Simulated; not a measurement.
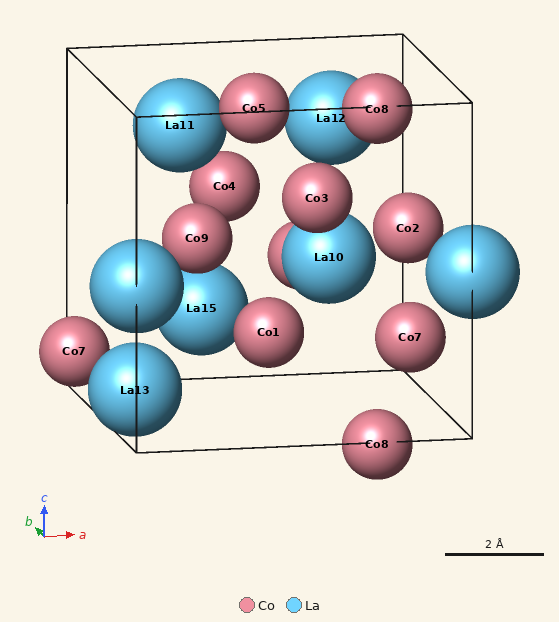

The starting structure (spheres-only view of the cell of the calculation, seen slightly off an axis; atoms are numbered from 1 in the order of the input). An atom can appear more than once, as a periodic image.

**Run report: La2Co3, molecular dynamics (part 1 of 6)**

The run: molecular dynamics of La2Co3 (disordered cell, 15 atoms in the cell). Method and program: DFT PBE, scalar-relativistic, plane waves, PAW, spin-polarised.

The structure derives from a Materials Project entry. It belongs to a series of runs on one base structure; here: quench, thermostat set-point from 2400 to 300 K. Figures and captions count atoms from 1; the log counts them from 0 in places.

The program's output:
```
Warning: md: disabling space-group detection — thermal motion breaks the input geometry's symmetry, so no spatial operation reduces the k-mesh or symmetrises the density; time reversal is kept, so that k and −k are solved as one point where they differ and the mesh holds both, and exact exchange and, on two spinor components, a DFT+U term hold to it where the run has them: on two components no moment then forms, and a state that bears one, which a typed moment (crystal.atoms[].spin; refused beside efield: under a hybrid functional) reaches, can lie lower, under hf by electronvolts; crystal.symmetry.detect: false (a key that needs symmetry detection or time reversal refuses this as the deck is read) with time_reversal: false beside it drops time reversal too
Warning: scf.convergence.dr2_threshold = 1e-6 eV is looser than this run's default, which is 1e-7 eV or tighter. The error in the forces grows as the threshold's square root, so leave the key out unless less accurate forces are enough
Warning: output.stress: scf.convergence.dr2_threshold = 1e-6 eV is looser than the 1.5e-9 eV advised for a printed stress (1e-10 eV for each atom of the cell: 15). What an SCF threshold leaves in a stress goes as its square root, and in the free energy as the threshold itself, and one threshold admits the most on a small cell: of the crystals measured, under no hybrid functional and no lock of the moments, on runs that ended without the residual-converged pass, on stresses that held no estimate of that error, the worst erred by over 100 MPa in a component at 1e-7 eV an atom and by under 5 at 1e-10. Set scf.convergence.dr2_threshold to 1.5e-9 eV or tighter. The threshold is an SCF's pass mark: one that does not reach it within its budget of iterations ends unconverged, or closes short of it on a stop that the run arms, and scf.convergence.dr2_threshold's page says what that costs each kind of run
La: projections on atomic orbitals take those of the free atom [Kr 4d10] 4f0 5s2 5p6 5d1 6s2, of charge +0.00 (hamiltonian.pseudopotentials.projection_atoms); the dataset's partial waves leave at most 1.9e-5 of an orbital's norm unspanned inside its sphere
Engine: dft, aarch64-unknown-linux-gnu
Pseudopotentials: kind: paw
Pseudopotential: Co, paw, valence charge 17, recommended cutoff 420 eV (normal), Co.paw
Pseudopotential: La, paw, valence charge 11, recommended cutoff 420 eV (normal), La.paw
Functional definition: PBE
  parameter kappa = 0.804
  parameter beta = 0.06672455060314922
  exchange = pbe_x(kappa = kappa, mu = beta*pi^2/3)
  correlation = pbe_c(beta = beta)
Crystal: 15 atoms, lattice volume = 352.636 Å³
Basis set: ecut = 420 eV, 6931 PW (Γ), exchange–correlation on 96×96×96 points (8 copies of the dense FFT grid, shifted against one another)
Bands: 138, of which v1, the nominal top of the filled ones, is band 110 counted from 1 (109 counted from 0)
Symmetry: 1 space group operations
k-points: 1
Non-local potential: Co, projectors of the file, l = 0: 3, l = 1: 2, l = 2: 3, l = 3: 1
Non-local potential: La, projectors of the file, l = 0: 3, l = 1: 2, l = 2: 2, l = 3: 3
PAW form: soft (Blöchl's): semilocal exchange-correlation on the pseudo side does not see the compensation charge
PAW one-centre angular grid: Co, 590 points (default); XC on 64 Gauss nodes
PAW one-centre angular grid: La, 590 points (default); XC on 64 Gauss nodes
Initial density: superposition of atomic densities (chi_scale 0.1, normalization cell, long waves kept (reshape's long-wave potential 0.05 eV rms))
Starting moments: Σ|m| = 9.627 μB on 15 of 15 sites
Initial wavefunctions: pseudopotential atomic-orbital guess
Functional: x = pbe(κ = 0.804, μ = 0.2195149727645171), c = pbe(β = 0.06672455060314922)
SCF iter   1: F=—  HF=-83643.825656 eV  |F-HF|=—  |Δ(HF+E_count)|=         —  Δρ=1.87e-1 (↑1.55e-1 ↓1.87e-1)  dr2=6.05e2  dr2_m=2.98e0  M=8.852 μB ∫|m|=9.632 μB  β_m=0.30  ethr=3.10e-3  ⟨swp⟩=7.0  Hψ=1293  notcnv=0
preconditioner: auto → Kerker (q_TF=auto, 2.520 Å⁻¹)  [metal: Δε(μ)=0.044 eV  Ē_g=6.769 eV  σ=0.100 eV  W_gap=0.24  n_scr=92 (ndim 8)  ℏωp=23.0 eV  f_vac=0.000  D(μ)=30.27/eV (n_scr^D=364)]
spin=Collinear: Kerker preconditioning applied to the charge; magnetization (m = ρ↑ − ρ↓) channel mixes plain (no charge-response kernel on spin).
SCF iter   2: F=—  HF=-83685.078289 eV  |F-HF|=—  |Δ(HF+E_count)|=    4.13e1  Δρ=2.98e-1 (↑1.97e-1 ↓2.98e-1)  dr2=7.68e2  dr2_m=1.08e1  M=4.599 μB ∫|m|=5.653 μB  β_m=0.30  ethr=3.10e-3  ⟨swp⟩=7.0  Hψ=900  notcnv=0  defer=30
SCF iter   3: F=—  HF=-83646.402084 eV  |F-HF|=—  |Δ(HF+E_count)|=    3.87e1  Δρ=1.90e-1 (↑1.08e-1 ↓1.90e-1)  dr2=2.86e2  dr2_m=6.86e0  M=5.494 μB ∫|m|=6.870 μB  β_m=0.30  ethr=3.10e-3  ⟨swp⟩=5.5  Hψ=704  notcnv=0  defer=34
SCF iter   4: F=—  HF=-83633.037199 eV  |F-HF|=—  |Δ(HF+E_count)|=    1.34e1  Δρ=1.05e-1 (↑6.57e-2 ↓1.05e-1)  dr2=9.57e1  dr2_m=3.56e0  M=5.870 μB ∫|m|=7.818 μB  β_m=0.30  ethr=3.10e-3  ⟨swp⟩=4.5  Hψ=596  notcnv=0  defer=32
SCF iter   5: F=—  HF=-83631.728028 eV  |F-HF|=—  |Δ(HF+E_count)|=    1.31e0  Δρ=1.06e-1 (↑5.38e-2 ↓1.06e-1)  dr2=8.45e1  dr2_m=3.50e0  M=5.070 μB ∫|m|=7.607 μB  β_m=0.30  ethr=3.10e-3  ⟨swp⟩=3.5  Hψ=570  notcnv=0  defer=35
SCF iter   6: F=—  HF=-83633.000083 eV  |F-HF|=—  |Δ(HF+E_count)|=    1.27e0  Δρ=1.53e-1 (↑1.25e-1 ↓1.53e-1)  dr2=2.98e2  dr2_m=2.20e0  M=5.892 μB ∫|m|=7.462 μB  β_m=0.30  ethr=3.10e-3  ⟨swp⟩=5.0  Hψ=611  notcnv=0  defer=34
SCF iter   7: F=—  HF=-83629.531980 eV  |F-HF|=—  |Δ(HF+E_count)|=    3.47e0  Δρ=6.87e-2 (↑3.17e-2 ↓6.87e-2)  dr2=3.00e1  dr2_m=2.21e0  M=7.214 μB ∫|m|=9.392 μB  β_m=0.30  ethr=3.10e-3  ⟨swp⟩=4.5  Hψ=582  notcnv=0  defer=32
SCF iter   8: F=—  HF=-83629.885385 eV  |F-HF|=—  |Δ(HF+E_count)|=   3.53e-1  Δρ=1.17e-1 (↑4.62e-2 ↓1.17e-1)  dr2=1.02e2  dr2_m=4.77e0  M=6.806 μB ∫|m|=9.103 μB  β_m=0.30  ethr=3.10e-3  ⟨swp⟩=3.5  Hψ=450  notcnv=0  defer=32
SCF iter   9: F=—  HF=-83628.724864 eV  |F-HF|=—  |Δ(HF+E_count)|=    1.16e0  Δρ=5.86e-2 (↑3.14e-2 ↓5.86e-2)  dr2=2.43e1  dr2_m=1.84e0  M=6.658 μB ∫|m|=9.441 μB  β_m=0.30  ethr=3.10e-3  ⟨swp⟩=3.0  Hψ=503  notcnv=0  defer=36
SCF iter  10: F=—  HF=-83630.224394 eV  |F-HF|=—  |Δ(HF+E_count)|=    1.50e0  Δρ=8.59e-2 (↑4.73e-2 ↓8.59e-2)  dr2=5.68e1  dr2_m=2.51e0  M=7.394 μB ∫|m|=10.158 μB  β_m=0.30  ethr=3.10e-3  ⟨swp⟩=3.5  Hψ=362  notcnv=0  defer=36
SCF iter  11: F=—  HF=-83628.195563 eV  |F-HF|=—  |Δ(HF+E_count)|=    2.03e0  Δρ=2.64e-2 (↑2.49e-2 ↓2.64e-2)  dr2=8.15e0  dr2_m=6.41e-1  M=7.379 μB ∫|m|=10.586 μB  β_m=1.00  ethr=3.10e-3  ⟨swp⟩=3.0  Hψ=370  notcnv=0  defer=36
SCF iter  12: F=—  HF=-83628.156710 eV  |F-HF|=—  |Δ(HF+E_count)|=   3.89e-2  Δρ=2.31e-2 (↑1.96e-2 ↓2.31e-2)  dr2=6.52e0  dr2_m=2.51e-1  M=7.646 μB ∫|m|=11.363 μB  β_m=0.30  ethr=3.10e-3  ⟨swp⟩=1.5  Hψ=285  notcnv=0  defer=36
SCF iter  13: F=—  HF=-83628.188317 eV  |F-HF|=—  |Δ(HF+E_count)|=   3.16e-2  Δρ=3.20e-2 (↑1.35e-2 ↓3.20e-2)  dr2=4.44e0  dr2_m=8.97e-1  M=7.619 μB ∫|m|=11.617 μB  β_m=0.30  ethr=2.98e-3  ⟨swp⟩=2.5  Hψ=260  notcnv=0  defer=36
SCF iter  14: F=—  HF=-83628.201651 eV  |F-HF|=—  |Δ(HF+E_count)|=   1.33e-2  Δρ=2.65e-2 (↑1.46e-2 ↓2.65e-2)  dr2=2.16e0  dr2_m=9.64e-1  M=8.016 μB ∫|m|=11.916 μB  β_m=0.30  ethr=2.03e-3  ⟨swp⟩=2.5  Hψ=259  notcnv=0  defer=36
SCF iter  15: F=—  HF=-83628.269636 eV  |F-HF|=—  |Δ(HF+E_count)|=   6.80e-2  Δρ=2.78e-2 (↑1.42e-2 ↓2.78e-2)  dr2=2.33e0  dr2_m=1.04e0  M=8.372 μB ∫|m|=12.404 μB  β_m=0.30  ethr=9.86e-4  ⟨swp⟩=2.5  Hψ=417  notcnv=0  defer=36
SCF iter  16: F=—  HF=-83628.337072 eV  |F-HF|=—  |Δ(HF+E_count)|=   6.74e-2  Δρ=2.19e-2 (↑1.50e-2 ↓2.19e-2)  dr2=2.33e0  dr2_m=6.00e-1  M=8.614 μB ∫|m|=12.721 μB  β_m=0.30  ethr=9.86e-4  ⟨swp⟩=3.0  Hψ=290  notcnv=0  defer=36
SCF iter  17: F=—  HF=-83628.384613 eV  |F-HF|=—  |Δ(HF+E_count)|=   4.75e-2  Δρ=2.47e-2 (↑1.32e-2 ↓2.47e-2)  dr2=2.47e0  dr2_m=7.26e-1  M=8.615 μB ∫|m|=12.923 μB  β_m=0.30  ethr=9.86e-4  ⟨swp⟩=2.5  Hψ=332  notcnv=0  defer=37
SCF iter  18: F=—  HF=-83628.387028 eV  |F-HF|=—  |Δ(HF+E_count)|=   2.41e-3  Δρ=1.34e-2 (↑1.34e-2 ↓1.05e-2)  dr2=4.11e-1  dr2_m=3.64e-1  M=8.648 μB ∫|m|=13.015 μB  β_m=0.30  ethr=9.86e-4  ⟨swp⟩=3.5  Hψ=300  notcnv=0  defer=33
Mixer restart at iter 18: flushing history
spin-set hold released at iteration 18 (site moments' squared step at or under half its running peak, from the soft ceiling on): the magnetisation degrees of freedom join the quasi-Newton model from the next iteration; the mixer history was flushed
SCF iter  19: F=—  HF=-83628.520726 eV  |F-HF|=—  |Δ(HF+E_count)|=   1.34e-1  Δρ=3.69e-2 (↑1.15e-2 ↓3.69e-2)  dr2=5.21e0  dr2_m=1.27e0  M=9.039 μB ∫|m|=13.457 μB  β_m=0.27  ethr=1.87e-4  ⟨swp⟩=2.5  Hψ=413  notcnv=0  defer=33  recentre
SCF iter  20: F=—  HF=-83628.424490 eV  |F-HF|=—  |Δ(HF+E_count)|=   9.62e-2  Δρ=1.22e-2 (↑1.10e-2 ↓1.22e-2)  dr2=6.94e-1  dr2_m=2.71e-1  M=8.880 μB ∫|m|=13.362 μB  β_m=0.36  ethr=1.87e-4  ⟨swp⟩=2.5  Hψ=422  notcnv=0  defer=33
SCF iter  21: F=—  HF=-83628.602464 eV  |F-HF|=—  |Δ(HF+E_count)|=   1.78e-1  Δρ=3.77e-2 (↑1.24e-2 ↓3.77e-2)  dr2=6.32e0  dr2_m=1.15e0  M=8.859 μB ∫|m|=13.507 μB  β_m=0.14  ethr=1.87e-4  ⟨swp⟩=2.5  Hψ=441  notcnv=0  defer=33  recentre
SCF iter  22: F=—  HF=-83628.448680 eV  |F-HF|=—  |Δ(HF+E_count)|=   1.54e-1  Δρ=1.11e-2 (↑1.11e-2 ↓7.78e-3)  dr2=4.89e-1  dr2_m=1.78e-1  M=8.882 μB ∫|m|=13.393 μB  β_m=0.11  ethr=1.87e-4  ⟨swp⟩=2.5  Hψ=360  notcnv=0  defer=33
SCF iter  23: F=—  HF=-83628.485342 eV  |F-HF|=—  |Δ(HF+E_count)|=   3.67e-2  Δρ=6.89e-3 (↑6.89e-3 ↓6.55e-3)  dr2=1.64e-1  dr2_m=1.04e-1  M=8.983 μB ∫|m|=13.711 μB  β_m=0.17  ethr=1.87e-4  ⟨swp⟩=2.0  Hψ=263  notcnv=0  defer=33
SCF iter  24: F=—  HF=-83628.509391 eV  |F-HF|=—  |Δ(HF+E_count)|=   2.40e-2  Δρ=4.03e-3 (↑2.07e-3 ↓4.03e-3)  dr2=2.82e-2  dr2_m=2.16e-2  M=9.128 μB ∫|m|=14.285 μB  β_m=0.24  ethr=7.49e-5  ⟨swp⟩=2.5  Hψ=427  notcnv=0  defer=33
SCF iter  25: F=—  HF=-83628.510642 eV  |F-HF|=—  |Δ(HF+E_count)|=   1.25e-3  Δρ=3.29e-3 (↑1.61e-3 ↓3.29e-3)  dr2=4.62e-2  dr2_m=1.08e-2  M=9.112 μB ∫|m|=14.193 μB  β_m=0.29  ethr=1.29e-5  ⟨swp⟩=2.0  Hψ=406  notcnv=0  defer=33
SCF iter  26: F=—  HF=-83628.509189 eV  |F-HF|=—  |Δ(HF+E_count)|=   1.45e-3  Δρ=1.99e-3 (↑1.99e-3 ↓1.97e-3)  dr2=8.62e-3  dr2_m=9.24e-3  M=9.083 μB ∫|m|=14.138 μB  β_m=0.57  ethr=1.29e-5  ⟨swp⟩=1.5  Hψ=248  notcnv=0  defer=33
SCF iter  27: F=—  HF=-83628.525129 eV  |F-HF|=—  |Δ(HF+E_count)|=   1.59e-2  Δρ=8.45e-3 (↑2.18e-3 ↓8.45e-3)  dr2=3.59e-1  dr2_m=3.52e-2  M=9.108 μB ∫|m|=14.288 μB  β_m=0.38  ethr=3.94e-6  ⟨swp⟩=2.5  Hψ=477  notcnv=0  defer=33  recentre
SCF iter  28: F=—  HF=-83628.520235 eV  |F-HF|=—  |Δ(HF+E_count)|=   4.89e-3  Δρ=6.41e-3 (↑1.48e-3 ↓6.41e-3)  dr2=1.65e-1  dr2_m=3.06e-2  M=9.064 μB ∫|m|=14.267 μB  β_m=0.29  ethr=3.94e-6  ⟨swp⟩=2.5  Hψ=481  notcnv=0  defer=33
SCF iter  29: F=—  HF=-83628.517754 eV  |F-HF|=—  |Δ(HF+E_count)|=   2.48e-3  Δρ=3.35e-3 (↑1.05e-3 ↓3.35e-3)  dr2=4.04e-2  dr2_m=1.15e-2  M=9.095 μB ∫|m|=14.355 μB  β_m=0.40  ethr=3.94e-6  ⟨swp⟩=3.0  Hψ=514  notcnv=0  defer=31
SCF iter  30: F=—  HF=-83628.519938 eV  |F-HF|=—  |Δ(HF+E_count)|=   2.18e-3  Δρ=4.25e-3 (↑1.85e-3 ↓4.25e-3)  dr2=1.16e-1  dr2_m=6.85e-3  M=9.067 μB ∫|m|=14.287 μB  β_m=0.28  ethr=3.94e-6  ⟨swp⟩=2.0  Hψ=409  notcnv=0  defer=31
SCF iter  31: F=—  HF=-83628.517648 eV  |F-HF|=—  |Δ(HF+E_count)|=   2.29e-3  Δρ=1.97e-3 (↑7.64e-4 ↓1.97e-3)  dr2=2.11e-2  dr2_m=2.07e-3  M=9.089 μB ∫|m|=14.336 μB  β_m=0.31  ethr=3.94e-6  ⟨swp⟩=2.0  Hψ=340  notcnv=0  defer=31
SCF iter  32: F=—  HF=-83628.518435 eV  |F-HF|=—  |Δ(HF+E_count)|=   7.87e-4  Δρ=2.18e-3 (↑1.21e-3 ↓2.18e-3)  dr2=3.18e-2  dr2_m=2.99e-3  M=9.076 μB ∫|m|=14.317 μB  β_m=0.25  ethr=3.94e-6  ⟨swp⟩=2.0  Hψ=333  notcnv=0  defer=31
SCF iter  33: F=—  HF=-83628.519061 eV  |F-HF|=—  |Δ(HF+E_count)|=   6.25e-4  Δρ=3.25e-3 (↑9.11e-4 ↓3.25e-3)  dr2=5.58e-2  dr2_m=6.81e-3  M=9.082 μB ∫|m|=14.333 μB  β_m=0.10  ethr=3.94e-6  ⟨swp⟩=2.0  Hψ=375  notcnv=0  defer=31
SCF iter  34: F=—  HF=-83628.518096 eV  |F-HF|=—  |Δ(HF+E_count)|=   9.64e-4  Δρ=8.34e-4 (↑4.74e-4 ↓8.34e-4)  dr2=3.22e-3  dr2_m=8.21e-4  M=9.086 μB ∫|m|=14.352 μB  β_m=0.32  ethr=3.94e-6  ⟨swp⟩=2.0  Hψ=367  notcnv=0  defer=31
SCF iter  35: F=—  HF=-83628.518894 eV  |F-HF|=—  |Δ(HF+E_count)|=   7.97e-4  Δρ=2.09e-3 (↑5.52e-4 ↓2.09e-3)  dr2=2.06e-2  dr2_m=2.58e-3  M=9.084 μB ∫|m|=14.366 μB  β_m=0.14  ethr=1.47e-6  ⟨swp⟩=2.0  Hψ=399  notcnv=0  defer=31  recentre
SCF iter  36: F=—  HF=-83628.518386 eV  |F-HF|=—  |Δ(HF+E_count)|=   5.07e-4  Δρ=8.21e-4 (↑3.34e-4 ↓8.21e-4)  dr2=1.64e-3  dr2_m=7.35e-4  M=9.089 μB ∫|m|=14.368 μB  β_m=0.25  ethr=1.47e-6  ⟨swp⟩=2.0  Hψ=320  notcnv=0  defer=31
SCF iter  37: F=—  HF=-83628.518733 eV  |F-HF|=—  |Δ(HF+E_count)|=   3.46e-4  Δρ=8.85e-4 (↑5.13e-4 ↓8.85e-4)  dr2=4.00e-3  dr2_m=7.35e-4  M=9.085 μB ∫|m|=14.364 μB  β_m=0.23  ethr=7.48e-7  ⟨swp⟩=2.0  Hψ=321  notcnv=0  defer=31
SCF iter  38: F=—  HF=-83628.518846 eV  |F-HF|=—  |Δ(HF+E_count)|=   1.13e-4  Δρ=5.93e-4 (↑4.05e-4 ↓5.93e-4)  dr2=1.08e-3  dr2_m=6.18e-4  M=9.088 μB ∫|m|=14.372 μB  β_m=0.59  ethr=7.48e-7  ⟨swp⟩=2.0  Hψ=324  notcnv=0  defer=31
SCF iter  39: F=—  HF=-83628.520001 eV  |F-HF|=—  |Δ(HF+E_count)|=   1.15e-3  Δρ=2.25e-3 (↑7.50e-4 ↓2.25e-3)  dr2=2.78e-2  dr2_m=2.56e-3  M=9.086 μB ∫|m|=14.345 μB  β_m=0.22  ethr=4.91e-7  ⟨swp⟩=2.0  Hψ=348  notcnv=0  defer=31  recentre
SCF iter  40: F=—  HF=-83628.519229 eV  |F-HF|=—  |Δ(HF+E_count)|=   7.71e-4  Δρ=7.95e-4 (↑2.94e-4 ↓7.95e-4)  dr2=3.28e-3  dr2_m=3.58e-4  M=9.087 μB ∫|m|=14.353 μB  β_m=0.13  ethr=4.91e-7  ⟨swp⟩=2.0  Hψ=431  notcnv=0  defer=31
SCF iter  41: F=—  HF=-83628.519344 eV  |F-HF|=—  |Δ(HF+E_count)|=   1.15e-4  Δρ=6.47e-4 (↑2.85e-4 ↓6.47e-4)  dr2=1.35e-3  dr2_m=4.79e-4  M=9.084 μB ∫|m|=14.325 μB  β_m=0.19  ethr=4.91e-7  ⟨swp⟩=2.0  Hψ=326  notcnv=0  defer=31
SCF iter  42: F=—  HF=-83628.519395 eV  |F-HF|=—  |Δ(HF+E_count)|=   5.06e-5  Δρ=5.84e-4 (↑3.18e-4 ↓5.84e-4)  dr2=1.82e-3  dr2_m=2.97e-4  M=9.082 μB ∫|m|=14.312 μB  β_m=0.17  ethr=4.91e-7  ⟨swp⟩=2.0  Hψ=392  notcnv=0  defer=31
SCF iter  43: F=—  HF=-83628.519436 eV  |F-HF|=—  |Δ(HF+E_count)|=   4.12e-5  Δρ=3.36e-4 (↑2.16e-4 ↓3.36e-4)  dr2=2.32e-4  dr2_m=1.88e-4  M=9.082 μB ∫|m|=14.304 μB  β_m=0.24  ethr=4.91e-7  ⟨swp⟩=1.5  Hψ=261  notcnv=0  defer=31
SCF iter  44: F=—  HF=-83628.519301 eV  |F-HF|=—  |Δ(HF+E_count)|=   1.35e-4  Δρ=3.58e-4 (↑2.35e-4 ↓3.58e-4)  dr2=4.67e-4  dr2_m=1.69e-4  M=9.081 μB ∫|m|=14.301 μB  β_m=0.24  ethr=1.06e-7  ⟨swp⟩=2.0  Hψ=411  notcnv=0  defer=31
SCF iter  45: F=—  HF=-83628.519356 eV  |F-HF|=—  |Δ(HF+E_count)|=   5.50e-5  Δρ=5.51e-4 (↑1.76e-4 ↓5.51e-4)  dr2=9.07e-4  dr2_m=3.40e-4  M=9.081 μB ∫|m|=14.291 μB  β_m=0.17  ethr=1.06e-7  ⟨swp⟩=2.0  Hψ=328  notcnv=0  defer=31
SCF iter  46: F=—  HF=-83628.519430 eV  |F-HF|=—  |Δ(HF+E_count)|=   7.38e-5  Δρ=4.23e-4 (↑1.54e-4 ↓4.23e-4)  dr2=6.91e-4  dr2_m=1.52e-4  M=9.081 μB ∫|m|=14.286 μB  β_m=0.21  ethr=1.06e-7  ⟨swp⟩=2.0  Hψ=398  notcnv=0  defer=31
SCF iter  47: F=—  HF=-83628.519450 eV  |F-HF|=—  |Δ(HF+E_count)|=   2.06e-5  Δρ=2.86e-4 (↑1.37e-4 ↓2.86e-4)  dr2=2.41e-4  dr2_m=9.32e-5  M=9.081 μB ∫|m|=14.279 μB  β_m=0.28  ethr=1.06e-7  ⟨swp⟩=2.0  Hψ=315  notcnv=0  defer=31
SCF iter  48: F=—  HF=-83628.519474 eV  |F-HF|=—  |Δ(HF+E_count)|=   2.37e-5  Δρ=3.33e-4 (↑1.30e-4 ↓3.33e-4)  dr2=4.61e-4  dr2_m=9.35e-5  M=9.079 μB ∫|m|=14.271 μB  β_m=0.31  ethr=1.06e-7  ⟨swp⟩=2.0  Hψ=319  notcnv=0  defer=31
SCF iter  49: F=—  HF=-83628.519495 eV  |F-HF|=—  |Δ(HF+E_count)|=   2.11e-5  Δρ=2.95e-4 (↑9.09e-5 ↓2.95e-4)  dr2=3.46e-4  dr2_m=8.21e-5  M=9.079 μB ∫|m|=14.270 μB  β_m=0.42  ethr=1.06e-7  ⟨swp⟩=2.0  Hψ=289  notcnv=0  defer=31
SCF iter  50: F=—  HF=-83628.519569 eV  |F-HF|=—  |Δ(HF+E_count)|=   7.42e-5  Δρ=3.93e-4 (↑3.56e-4 ↓3.93e-4)  dr2=1.70e-3  dr2_m=3.61e-5  M=9.078 μB ∫|m|=14.259 μB  β_m=0.17  ethr=1.06e-7  ⟨swp⟩=2.0  Hψ=327  notcnv=0  defer=31  recentre
SCF iter  51: F=—  HF=-83628.519521 eV  |F-HF|=—  |Δ(HF+E_count)|=   4.83e-5  Δρ=1.81e-4 (↑6.35e-5 ↓1.81e-4)  dr2=8.09e-5  dr2_m=4.17e-5  M=9.078 μB ∫|m|=14.262 μB  β_m=0.29  ethr=1.06e-7  ⟨swp⟩=2.0  Hψ=313  notcnv=0  defer=31
SCF iter  52: F=—  HF=-83628.519539 eV  |F-HF|=—  |Δ(HF+E_count)|=   1.82e-5  Δρ=1.70e-4 (↑7.69e-5 ↓1.70e-4)  dr2=1.48e-4  dr2_m=1.86e-5  M=9.077 μB ∫|m|=14.254 μB  β_m=0.29  ethr=3.69e-8  ⟨swp⟩=2.0  Hψ=459  notcnv=0  defer=31
SCF iter  53: F=—  HF=-83628.519538 eV  |F-HF|=—  |Δ(HF+E_count)|=   1.16e-6  Δρ=1.65e-4 (↑5.56e-5 ↓1.65e-4)  dr2=8.98e-5  dr2_m=3.08e-5  M=9.076 μB ∫|m|=14.252 μB  β_m=0.45  ethr=3.69e-8  ⟨swp⟩=2.0  Hψ=361  notcnv=0  defer=31
```

Run time: the PBE dynamics run behind this (15 atoms in its input) took 8.5 min of wall time on 8 threads of Arm Neoverse V1, with a peak memory of 0.77 GiB. Command: `dft run input.yaml --threads 8 --pin off --max-ram 14336MiB --backend cpu --events-out ev --progress --plain --runs-dir out`. The host was shared with other jobs. The program was a development build.
